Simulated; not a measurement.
# Magnetic couplings in Y₂Mn₂O₇

Y₂Mn₂O₇ in the cubic space group Fd3̄m, with a = 9.910 Å. The couplings belong to the ferromagnetic state, calculated with the PBEsol+U functional (a plane-wave cutoff of 420 eV and 4 × 4 × 4 k-points), with U = 4 eV on Mn d; the moments are 2.77 μB on Mn, counted near the atoms alone. They come from small turns of the moments, whose directions were held while everything else could respond. Energies follow E = −Σ J(ij) e(i)·e(j) over all i ≠ j (each pair enters twice) with unit vectors e; J > 0 favours parallel moments.

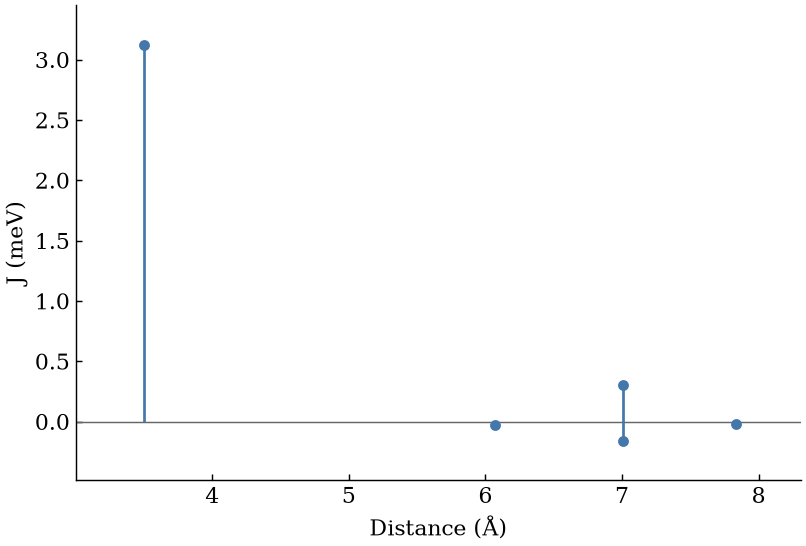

The couplings that matter (means where pairs at one distance differ), and how the neighbours point in this state:

| distance (Å) | parallel neighbours | antiparallel neighbours | J (meV) |
| --- | --- | --- | --- |
| 3.50 | 6 | 0 | 3.12 |
| 7.01 | 12 | 0 | 0.08 |

## Exercises

1. What is the strongest coupling?
2. Add up the couplings of one atom, with a plus sign for parallel and a minus sign for antiparallel neighbours. Which ordering temperature does mean-field theory give?

## Answers

1. The strongest coupling, 3.12 meV, joins Mn–Mn pairs 3.50 Å apart (6 neighbours) and favours parallel moments.
2. The sum is 19.7 meV. Mean-field theory for classical spins gives T = 2 × 19.7 meV / (3 k_B) = 152 K. Couplings too weak for the table change this by about three percent, and fluctuations bring the real transition of such a model lower.

As a check, the couplings were set against total energies of other collinear orders: the costlier of the two lies 23.5 meV a magnetic atom above this state in self-consistent runs, and 24.2 meV by the couplings. This is the order of the calculation; it isn't set against experiment here.

Measured cost of the runs behind these results (PBEsol+U, spin-polarised, Y2Mn2O7, 22 atoms, k-mesh 4×4×4, cutoff 420 eV), all on 1 × NVIDIA GB200 with 32 threads of Arm Neoverse V2, shared host:

| run | runs | wall time |
| --- | --- | --- |
| SCF | 2 | 2.3 s each |
| SCF, exchange couplings and bands, from a saved state | 1 | 18 s |

Each time is that of one step. Some steps read the files of earlier runs, which need not all be listed here.
